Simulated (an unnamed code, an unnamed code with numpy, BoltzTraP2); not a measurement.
# AlN: band edges, effective masses and transport, part 3 of 3

How do electrons and holes move in AlN? Find the band edges, their curvature and the transport coefficients against doping.

unnamed code; DFT LDA, scalar-relativistic, plane waves, PAW.

So far, gap on the ground-state mesh (eV): step 2 (a first look on a coarse mesh) 4.24; step 3 (relaxing the atoms, k-mesh 9×9×6, smearing width 0.02 eV) 4.21; step 6 (k-mesh 9×9×6, smearing width 0.01 eV, other band count) 4.21. Also electron density-of-states mass at 300 K (m_e): step 7 (transport from the interpolated bands) 0.313.

The database entry behind the starting cell differs from later determinations by our own check (inner coordinate u about 0.002 short), so it need not match the best structure at ambient conditions.

### Step 8. The same bands in BoltzTraP2

BoltzTraP2 reads the same dense bands, as an independent check.

This step: DFT LDA, scalar-relativistic, plane waves, PAW; rigid bands, constant relaxation time (BoltzTraP2 26.3.1).

The run is started by

```bash
> btp2 -vv -n 4 interpolate -m 10 -e -0.2 -E 0.2 boltztrap.boltztrap
> btp2 -vv -n 4 integrate interpolation.bt2 200:900:200
```

Numbers of over 12 decimals in the logs are rounded to 6 here.

Output:

```text
[... loader messages cut ...]
INFO    │ successfully loaded a VASP calculation
INFO    │ Fermi energy: 0.329188
INFO    │ Number of independent second-order linear response tensors: 2
INFO    │ Nvalence (before BANDANA) = 16.0
INFO    │ BANDANA output
INFO    │ 2 0.030136 0.129536 True
INFO    │ 3 0.044342 0.221168 True
INFO    │ 4 0.087242 0.231293 True
INFO    │ 5 0.108587 0.243686 True
INFO    │ 6 0.162514 0.243686 True
INFO    │ 7 0.163434 0.251815 True
INFO    │ 8 0.406560 0.519574 True
INFO    │ 9 0.442829 0.553390 True
INFO    │ Nvalence (after BANDANA chops off low and high lying bands) = 12.0
INFO    │ there are 427 irreducible k points in the input
INFO    │ 4270 irreducible k points have been requested
INFO    │ 24 unique rotations
INFO    │ 102480 total k points in the sphere
INFO    │ 4857 irreducible k points have been generated
INFO    │ the interpolation took 1.98 s
INFO    │ about to save the results to <dir>
INFO    │ saving the results took 0.258 s
INFO    │ successfully loaded a BT2 calculation
INFO    │ Fermi energy: 0.329188
INFO    │ sucessfully loaded interpolation.bt2
INFO    │ rebuilding the bands took 1.32 s
INFO    │ computing the DOS took 0.869 s
INFO    │ smoothing the DOS took 0.00121 s
INFO    │ Temperatures: [200. 400. 600. 800.]
INFO    │ Fermi level from DFT: 0.329188
INFO    │ Refined Fermi level: 0.329274
INFO    │ Intrinsic chemical potential for each T: [0.32927386 0.32927386 0.32927386 0.32927386]
INFO    │ Chemical potentials: [0.05340236 0.05371891 0.05403545 ... 0.5294904  0.52980695 0.5301235 ]
INFO    │ computing the FD moments took 1.03 s
INFO    │ trace output file: interpolation.trace
INFO    │ conductivity/seebeck output file: interpolation.condtens
INFO    │ Hall coefficient output file: interpolation.halltens
INFO    │ JSON output file: interpolation.btj
```

It took 10 s on 4 threads of Arm Neoverse V1, shared host; peak memory 0.79 GiB.

Resolved: 1.6 or more steps of the interpolation mesh to the thermal or Fermi wavevector, and some 400 points in the thermal shell; interpolated between the rows of .condtens and .halltens to the stated doping; y agrees with x. Transport, by row, the first 40 of 48 rows:

| T (K) | doping (cm^-3, + holes) | mu - E_VBM (eV) | S x (uV/K) | S z (uV/K) | sigma/tau x (1/(Ω m s)) | sigma/tau z (1/(Ω m s)) | kappa_e/tau x (W/(m K s)) | kappa_e/tau z (W/(m K s)) | R_H xyz, B along z (cm³/C) | resolved by the mesh |
| --- | --- | --- | --- | --- | --- | --- | --- | --- | --- | --- |
| 200 | -1.00e21 | 4.937 | -33.4 | -39 | 5.71e19 | 6.69e19 | 2.60e14 | 3.22e14 | -0.00598 | yes |
| 200 | -3.00e20 | 4.674 | -17.2 | -12.3 | 1.96e19 | 2.19e19 | 1.03e14 | 1.04e14 | -0.0221 | no |
| 200 | -1.00e20 | 4.448 | -25 | -27.1 | 8.11e18 | 8.26e18 | 3.69e13 | 3.97e13 | -0.0607 | no |
| 200 | -3.00e19 | 4.318 | -61.4 | -63.9 | 2.40e18 | 2.58e18 | 1.19e13 | 1.14e13 | -0.22 | no |
| 200 | -1.00e19 | 4.258 | -116.9 | -110.9 | 8.62e17 | 9.14e17 | 3.53e12 | 3.71e12 | -0.629 | no |
| 200 | -1.00e18 | 4.197 | -293.6 | -285 | 8.82e16 | 9.80e16 | 3.25e11 | 3.57e11 | -6.25 | no |
| 200 | 1.00e18 | 0.0582 | 520.7 | 502.5 | 7.98e15 | 7.67e16 | 3.17e10 | 2.17e11 | 5.78 | yes |
| 200 | 1.00e19 | 0.0169 | 325 | 302.8 | 7.99e16 | 7.68e17 | 3.21e11 | 2.27e12 | 0.575 | yes |
| 200 | 3.00e19 | -0.0056 | 235.7 | 208.8 | 2.39e17 | 2.26e18 | 9.82e11 | 7.23e12 | 0.19 | yes |
| 200 | 1.00e20 | -0.038 | 149.1 | 119.4 | 7.97e17 | 6.70e18 | 3.45e12 | 2.46e13 | 0.0556 | yes |
| 200 | 3.00e20 | -0.086 | 88.9 | 62.7 | 2.45e18 | 1.58e19 | 1.13e13 | 6.84e13 | 0.0181 | yes |
| 200 | 1.00e21 | -0.1825 | 55.5 | 28.1 | 8.64e18 | 3.58e19 | 4.58e13 | 1.70e14 | 0.00672 | yes |
| 400 | -1.00e21 | 4.927 | -54.3 | -66.5 | 5.48e19 | 6.61e19 | 5.71e14 | 6.92e14 | -0.00621 | yes |
| 400 | -3.00e20 | 4.671 | -32 | -30.8 | 2.03e19 | 2.16e19 | 2.05e14 | 2.12e14 | -0.0212 | yes |
| 400 | -1.00e20 | 4.444 | -58.9 | -58.7 | 7.89e18 | 8.19e18 | 7.17e13 | 7.40e13 | -0.0619 | yes |
| 400 | -3.00e19 | 4.309 | -117.7 | -117.4 | 2.45e18 | 2.54e18 | 2.11e13 | 2.20e13 | -0.212 | no |
| 400 | -1.00e19 | 4.239 | -191.1 | -189.2 | 8.39e17 | 8.75e17 | 6.62e12 | 7.01e12 | -0.634 | yes |
| 400 | -1.00e18 | 4.145 | -379.8 | -375.7 | 8.52e16 | 9.04e16 | 6.29e11 | 6.75e11 | -6.31 | yes |
| 400 | 1.00e18 | 0.1562 | 628 | 581.8 | 8.15e15 | 6.04e16 | 7.58e10 | 3.65e11 | 5.83 | yes |
| 400 | 1.00e19 | 0.0758 | 430.8 | 384.2 | 8.16e16 | 5.99e17 | 7.67e11 | 3.66e12 | 0.583 | yes |
| 400 | 3.00e19 | 0.0356 | 338.5 | 291.2 | 2.45e17 | 1.76e18 | 2.33e12 | 1.10e13 | 0.195 | yes |
| 400 | 1.00e20 | -0.0138 | 242.4 | 194 | 8.22e17 | 5.51e18 | 8.04e12 | 3.68e13 | 0.0588 | yes |
| 400 | 3.00e20 | -0.0724 | 167.3 | 117.8 | 2.52e18 | 1.42e19 | 2.63e13 | 1.06e14 | 0.0204 | yes |
| 400 | 1.00e21 | -0.1679 | 120.5 | 61.1 | 8.83e18 | 3.30e19 | 1.02e14 | 2.97e14 | 0.00793 | yes |
| 600 | -1.00e21 | 4.912 | -74.4 | -90 | 5.42e19 | 6.57e19 | 8.96e14 | 1.08e15 | -0.00625 | yes |
| 600 | -3.00e20 | 4.662 | -52 | -54.3 | 2.03e19 | 2.14e19 | 3.22e14 | 3.51e14 | -0.0211 | yes |
| 600 | -1.00e20 | 4.436 | -86.5 | -86.5 | 7.76e18 | 8.05e18 | 1.01e14 | 1.06e14 | -0.0622 | yes |
| 600 | -3.00e19 | 4.294 | -159.2 | -159.1 | 2.43e18 | 2.52e18 | 2.95e13 | 3.07e13 | -0.21 | no |
| 600 | -1.00e19 | 4.211 | -241.4 | -240.3 | 8.23e17 | 8.57e17 | 9.53e12 | 1.00e13 | -0.632 | yes |
| 600 | -1.00e18 | 4.079 | -433.7 | -431.7 | 8.31e16 | 8.70e16 | 9.30e11 | 9.85e11 | -6.32 | yes |
| 600 | 1.00e18 | 0.2714 | 712.1 | 639.8 | 8.50e15 | 4.78e16 | 1.44e11 | 4.58e11 | 6.76 | yes |
| 600 | 1.00e19 | 0.1516 | 514.7 | 442 | 8.50e16 | 4.75e17 | 1.46e12 | 4.60e12 | 0.677 | yes |
| 600 | 3.00e19 | 0.0932 | 421.6 | 348.6 | 2.56e17 | 1.41e18 | 4.40e12 | 1.38e13 | 0.227 | yes |
| 600 | 1.00e20 | 0.0254 | 323.3 | 249.4 | 8.57e17 | 4.48e18 | 1.49e13 | 4.57e13 | 0.0691 | yes |
| 600 | 3.00e20 | -0.0459 | 242.9 | 167.3 | 2.62e18 | 1.20e19 | 4.59e13 | 1.33e14 | 0.0242 | yes |
| 600 | 1.00e21 | -0.1468 | 177.5 | 100.8 | 9.14e18 | 2.98e19 | 1.55e14 | 3.97e14 | 0.00844 | yes |
| 800 | -1.00e21 | 4.891 | -94 | -110.1 | 5.35e19 | 6.51e19 | 1.22e15 | 1.46e15 | -0.00628 | yes |
| 800 | -3.00e20 | 4.645 | -77 | -84 | 2.00e19 | 2.13e19 | 4.58e14 | 5.27e14 | -0.0211 | yes |
| 800 | -1.00e20 | 4.424 | -113.1 | -114.5 | 7.60e18 | 7.90e18 | 1.36e14 | 1.46e14 | -0.0626 | yes |
| 800 | -3.00e19 | 4.271 | -192.7 | -193.1 | 2.39e18 | 2.48e18 | 3.84e13 | 4.08e13 | -0.21 | yes |

Where its mesh resolves the carriers it lies within 2 µV/K of the own sums, in the mean over directions.

### Step 9. Transport again, with the gap or the interpolation changed

A gap that is too small overstates the minority carriers when hot, so the conduction bands are shifted up rigidly.

This step: DFT LDA, scalar-relativistic, plane waves, PAW (unnamed code with numpy post-processing).

This step gave:

```yaml
gap_used: 6.2 eV
```

Mean of the diagonal. The Seebeck coefficient by n-type doping:

| n-type doping (cm^-3) | 300 K (μV/K) | 600 K (μV/K) | 900 K (μV/K) |
| --- | --- | --- | --- |
| 1.0e17 | -541 | -632 | -688 |
| 1.0e18 | -344 | -434 | -490 |
| 3.0e18 | -253 | -341 | -397 |
| 1.0e19 | -160 | -242 | -296 |
| 3.0e19 | -92.3 | -158 | -208 |
| 1.0e20 | -44.8 | -86.5 | -128 |
| 3.0e20 | -22.9 | -52.5 | -93.8 |
| 1.0e21 | -45.4 | -79.9 | -109 |

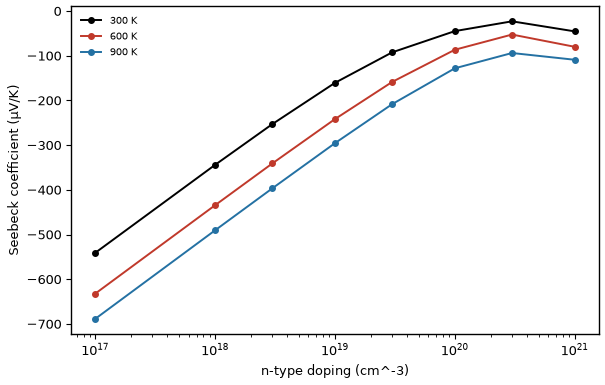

Seebeck coefficient, plotted against n-type doping.

Mean of the diagonal. Table of Seebeck coefficient by p-type doping:

| p-type doping (cm^-3) | 300 K (μV/K) | 600 K (μV/K) | 900 K (μV/K) |
| --- | --- | --- | --- |
| 1.0e17 | 768 | 887 | 976 |
| 1.0e18 | 570 | 688 | 778 |
| 3.0e18 | 476 | 594 | 683 |
| 1.0e19 | 373 | 491 | 580 |
| 3.0e19 | 281 | 397 | 486 |
| 1.0e20 | 187 | 299 | 385 |
| 3.0e20 | 116 | 218 | 298 |
| 1.0e21 | 72.3 | 152 | 215 |

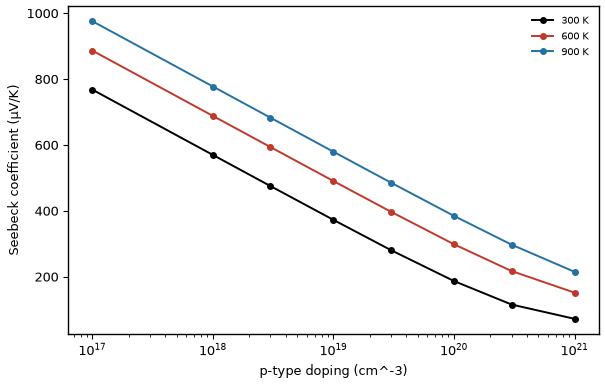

Seebeck coefficient against p-type doping.

Settings: bands on 24×24×12 points, 2656 star functions (5 a point), sums on 135×135×72; conduction bands shifted by 1.99 eV, to a gap of 6.20 eV (a typed value near the measured gaps).

For p-type 1e18 cm⁻³ at 900 K the Seebeck coefficient goes from 778 to 778 µV/K.

### Step 10. Summary of results

| Property | Result |
| --- | --- |
| gap | 4.211 eV, direct |
| valence-band maximum | Γ |
| conduction-band minimum | Γ |
| electron masses (mₑ) | 0.299, 0.31, 0.31 |
| hole masses (mₑ) | 0.233, 2.44, 2.44 |
| Seebeck coefficient at 300 K, n-type 1e19 cm⁻³ (x, y, z) | -160, -160, -161 µV/K |
| Seebeck coefficient at 300 K, p-type 1e19 cm⁻³ (x, y, z) | 386, 386, 346 µV/K |

In words: AlN has a direct gap of 4.21 eV at this level, from Γ to Γ, with conductivity masses of 0.31 mₑ (from the curvature) for electrons and 0.59 mₑ for holes. The conduction valley is nearly isotropic. At 1e20 cm⁻³ and 300 K the power factor over τ is larger for holes, by a factor of 4.7; equal relaxation times are assumed, which favours heavy bands. BoltzTraP2 and the finer own interpolation differ by 0 µV/K in the median over 11 shared points, 1 at most. Between 1e17 and 1e18 cm⁻³ the Seebeck coefficient of holes falls by 198 µV/K, the (k/e) ln 10 = 198 µV/K a decade of a non-degenerate gas. Semilocal functionals usually give gaps that are too small, and light masses that are too light along with them. The cell is held at the given size, where this functional leaves a pressure of -4.7 GPa; gaps, masses and elastic constants belong to that cell. Heavy hole masses rest on level differences of a few meV, which the changing plane-wave count disturbs at this cutoff; they can be off by a quarter.

[Launcher and loader lines and one remark on files are left out of these logs.]

[Logs are printed without paths, hosts, clocks, repeated set-up lines and the standing remarks that a program may print on its own settings, such as how far it seeks lower states.]

[Hosts, paths, dates, database ids (printed as entryN), source tags and the programs' standing remarks are cut or masked in the printed files.]
